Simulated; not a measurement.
# MgSiH (doublet): trial inputs and their diagnosis at a displaced geometry (v1)

4 inputs are run for MgSiH (doublet) as typed; the log has to tell whether the result can be used and what must change.

The runs use an electronic-structure code, Gaussian basis; the settings change from run to run.

11 further runs of the same task are left out: 3 that didn't finish, 8 set aside as unsound or not needed. Runs told in other sessions of the task aren't counted.

## 1. The system

The geometry is a PBE0/def2-TZVP stationary point (not a proven minimum) with its atoms shifted at random (size 0.040 Å).

3 atoms, charge 0, spin multiplicity 2.

Atoms are counted from 1 here; the program's logs count them from 0.

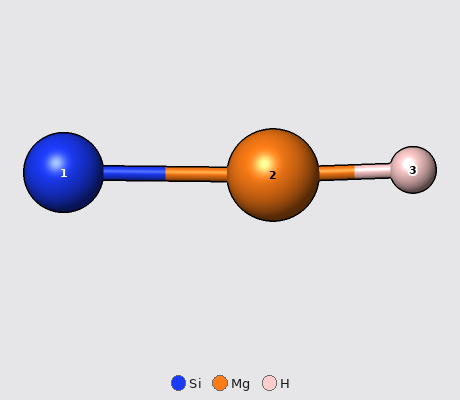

The geometry (silicon blue, magnesium orange, hydrogen pink); atoms are numbered from 1 in the order of the file.

Coordinates:

```tsv
atom	x (Å)	y (Å)	z (Å)
Si1	-0.01543	-0.00901	2.33195
Mg2	-0.01627	-0.02515	-0.28980
H3	0.03170	0.03416	-2.04215
```

## 2. Try 1

The input, in.yaml:

```yaml
crystal:
  periodic: [false, false, false]
  atoms:
    - {symbol: Si, position_ang: [-0.015433, -0.009008, 2.331950]}
    - {symbol: Mg, position_ang: [-0.016266, -0.025151, -0.289798]}
    - {symbol: H, position_ang: [0.031698, 0.034159, -2.042152]}
basis:
  gaussian: {orbitals: 6-31G, point_charges: [{charge: 1.00, position_ang: [4.784, -0.348, 0.508]}]}
magnetization: {spin_polarized: false, initial_magnetization: 1}
correlation: {method: fic_nevpt4_sd, electrons: outside_noble_gas, active_space: {window: {electrons: 3, orbitals: 2}, states: [{multiplicity: 2, weights: [0.5, 0.5, 0.5, 1]}]}}
accuracy: high
```

Run with:

```console
dft run in.yaml --threads 1 --pin off --events-out ev --progress --plain --max-ram 2393MiB
```

What it wrote:

```text
Functional definition: HF
  name "HF"
  cite "Fock, Z. Phys. 61, 126 (1930) doi:10.1007/BF01340294"
  parent pbe
  exchange = exact_x
  correlation = 0
572 factors; integrals over basis functions are off by at most 2.9e-9 eV
mean field evaluation 1: about -13304.9764 eV, gradient 8.4e0 eV
mean field evaluation 2: about -13305.0126 eV, gradient 8.5e0 eV
mean field evaluation 4: about -13305.7921 eV, gradient 8.2e-1 eV
mean field evaluation 8: about -13305.8014 eV, gradient 1.4e-3 eV
mean field evaluation 16: about -13305.8012 eV, gradient 5.4e-2 eV
mean field evaluation 32: about -13305.6716 eV, gradient 2.9e-1 eV
mean field -13305.80142782 eV, -488.9791834762 hartree, gradient 7.1e-8 eV, S^2 0.750000; 6 other end points of the search recorded, 0 dependent functions left out
reference -13305.80142782 eV, -488.9791834762 hartree; 14, 13 occupied and 14, 15 virtual orbitals, 572 factors
Error: 4 states are sought, and the space of determinants holds 2 states of this symmetry and spin
```

Wall time 0.47 s (1 thread of Arm Neoverse V2, shared host).

Diagnosis: The run stopped with an error. It says: «4 states are sought, and the space of determinants holds 2 states of this symmetry and spin». Cure: ask for fewer states or enlarge the space.

## 3. Try 2

The input, in.yaml:

```yaml
crystal:
  periodic: [false, false, false]
  atoms:
    - {symbol: Si, position_ang: [-0.015433, -0.009008, 2.331950]}
    - {symbol: Mg, position_ang: [-0.016266, -0.025151, -0.289798]}
    - {symbol: H, position_ang: [0.031698, 0.034159, -2.042152]}
basis:
  gaussian: {orbitals: 6-31G}
magnetization: {spin_polarized: false, initial_magnetization: 1}
correlation: {method: sc_nevpt2, electrons: all, active_space: {window: {electrons: 3, orbitals: 2}}}
output: {forces: true}
```

Launched as before.

What it wrote:

```text
Functional definition: HF
  name "HF"
  cite "Fock, Z. Phys. 61, 126 (1930) doi:10.1007/BF01340294"
  parent pbe
  exchange = exact_x
  correlation = 0
304 factors; integrals over basis functions are off by at most 9.8e-5 eV
mean field evaluation 1: about -13305.0869 eV, gradient 8.1e0 eV
mean field evaluation 2: about -13305.1213 eV, gradient 8.2e0 eV
mean field evaluation 4: about -13305.8539 eV, gradient 7.6e-1 eV
mean field evaluation 8: about -13305.8618 eV, gradient 8.0e-4 eV
mean field evaluation 16: about -13305.8618 eV, gradient 1.3e-4 eV
mean field evaluation 32: about -13305.8620 eV, gradient 5.3e-4 eV
mean field evaluation 64: about -13305.1958 eV, gradient 1.9e0 eV
mean field -13305.86183491 eV, -488.9814033960 hartree, gradient 2.8e-6 eV, S^2 0.750000; 8 other end points of the search recorded, 0 dependent functions left out
reference -13305.86183491 eV, -488.9814033960 hartree; 14, 13 occupied and 14, 15 virtual orbitals, 304 factors
state -13305.86183491 eV, -488.9814033960 hartree
state -13305.86183491 eV, -488.9814033960 hartree; corrected -13307.19085735 eV, -489.0302440698 hartree
WARN: 1 active orbitals are nearly empty or full. The corrections depend on them more than the energy does, and are more stable in an active space without them
the calculation of the forces begins
Error: an active orbital is full or empty, and SC-NEVPT2 has no forces then: leave it out of the active space
```

It took 1.5 s on 1 thread of Arm Neoverse V2, shared host.

Diagnosis: The run stopped with an error. It says: «an active orbital is full or empty, and SC-NEVPT2 has no forces then: leave it out of the active space». Cure: drop the forces, or choose an active space whose orbitals are all partly filled.

## 4. Try 3

The input, in.yaml:

```yaml
crystal:
  periodic: [false, false, false]
  atoms:
    - {symbol: Si, position_ang: [0.033734, 0.024849, 0.010202]}
    - {symbol: Mg, position_ang: [-0.016266, -0.025151, -0.289798]}
    - {symbol: H, position_ang: [0.031698, 0.034159, -2.042152]}
basis:
  gaussian: {orbitals: STO-3G}
magnetization: {spin_polarized: false, initial_magnetization: 1}
correlation: {method: fic_mrcisd_q, electrons: valence, active_space: {window: {electrons: 1, orbitals: 3}}}
accuracy: high
```

The command is unchanged.

What it wrote:

```text
Functional definition: HF
  name "HF"
  cite "Fock, Z. Phys. 61, 126 (1930) doi:10.1007/BF01340294"
  parent pbe
  exchange = exact_x
  correlation = 0
335 factors; integrals over basis functions are off by at most 9.8e-9 eV
mean field evaluation 1: about -11388.1897 eV, gradient 8.8e1 eV
mean field evaluation 2: about -11389.3979 eV, gradient 8.9e1 eV
mean field evaluation 4: about -11397.7782 eV, gradient 3.1e0 eV
mean field evaluation 8: about -11397.8969 eV, gradient 7.8e-2 eV
mean field -11397.89695388 eV, -418.8649872831 hartree, gradient 2.7e-8 eV, S^2 0.750000; 0 other end points of the search recorded, 0 dependent functions left out
reference -11397.89695388 eV, -418.8649872831 hartree; 14, 13 occupied and 5, 6 virtual orbitals, 335 factors
state -11397.89695388 eV, -418.8649872831 hartree
contracted CI cycle   1: correlation 0.00000000 eV, 0.0000000000 hartree, residual 1.14e1 eV
contracted CI cycle   2: correlation -1.48007690 eV, -0.0543918228 hartree, residual 2.51e0 eV
contracted CI cycle   3: correlation -1.59441773 eV, -0.0585937709 hartree, residual 6.49e-1 eV
contracted CI cycle   4: correlation -1.60580682 eV, -0.0590123123 hartree, residual 3.40e-1 eV
contracted CI cycle   5: correlation -1.60735876 eV, -0.0590693448 hartree, residual 8.65e-2 eV
contracted CI cycle   6: correlation -1.60747634 eV, -0.0590736660 hartree, residual 2.11e-2 eV
contracted CI cycle   7: correlation -1.60748334 eV, -0.0590739233 hartree, residual 5.88e-3 eV
contracted CI cycle   8: correlation -1.60748379 eV, -0.0590739397 hartree, residual 1.12e-3 eV
contracted CI cycle   9: correlation -1.60748381 eV, -0.0590739403 hartree, residual 2.11e-4 eV
contracted CI cycle  10: correlation -1.60748381 eV, -0.0590739403 hartree, residual 4.83e-5 eV
contracted CI cycle  11: correlation -1.60748381 eV, -0.0590739403 hartree, residual 8.98e-6 eV
contracted CI cycle  12: correlation -1.60748381 eV, -0.0590739403 hartree, residual 1.86e-6 eV
state -11397.89695388 eV, -418.8649872831 hartree; corrected -11399.59096493 eV, -418.9272410411 hartree
WARN: 2 active orbitals are nearly empty or full. The corrections depend on them more than the energy does, and are more stable in an active space without them
Total energy: -11399.59096493 eV, -418.9272410411 hartree
```

It took 0.49 s on 1 thread of Arm Neoverse V2, shared host.

What is wrong: The run converged, which proves nothing about the input. One atom lies on top of another. The shortest distance is 0.31 Å, against 1.75 Å in the geometry of step 1. Its energy belongs to another geometry. To mend it, restore its position.

## 5. Try 4

The input, in.yaml:

```yaml
crystal:
  periodic: [false, false, false]
  atoms:
    - {symbol: Si, position_ang: [-0.015433, -0.009008, 2.331950]}
    - {symbol: Mg, position_ang: [-0.016266, -0.025151, -0.289798]}
    - {symbol: H, position_ang: [0.031698, 0.034159, -2.042152]}
basis:
  gaussian: {orbitals: 6-31G}
correlation: {active_space: {window: {electrons: 3, orbitals: 3}}}
magnetization: {spin_polarized: true, initial_magnetization: 1}
```

The command is unchanged.

What it wrote:

```text
Error: invalid value for `correlation.active_space`: it starts from restricted Hartree–Fock orbitals; set hamiltonian.xc: hf without magnetization.spin_polarized
```

It took 0.03 s on 1 thread of Arm Neoverse V2, shared host.

Diagnosis: The run was refused. An active space is asked on unrestricted orbitals. Cure: drop spin_polarized: true.

## 6. Summary

```tsv
try	level	ended	cause	time
1	NEVPT4(SD)(3,2)/6-31G	stopped by an error	4 states are sought, and the space of determinants holds 2 states of this symmetry and spin	0.47 s
2	NEVPT2(3,2)/6-31G	stopped by an error	an active orbital is full or empty, and SC-NEVPT2 has no forces then: leave it out of the active space	1.5 s
3	MRCISD+Q(1,3)/STO-3G	converged	one atom lies on top of another	0.49 s
4	CASSCF(3,3)/6-31G	refused	an active space is asked on unrestricted orbitals	0.03 s
```

2 stopped by an error, 1 converged, 1 refused. The input that converges on a wrong geometry or spin is the dangerous one: no error points at it, so geometry and ⟨S²⟩ have to be checked.
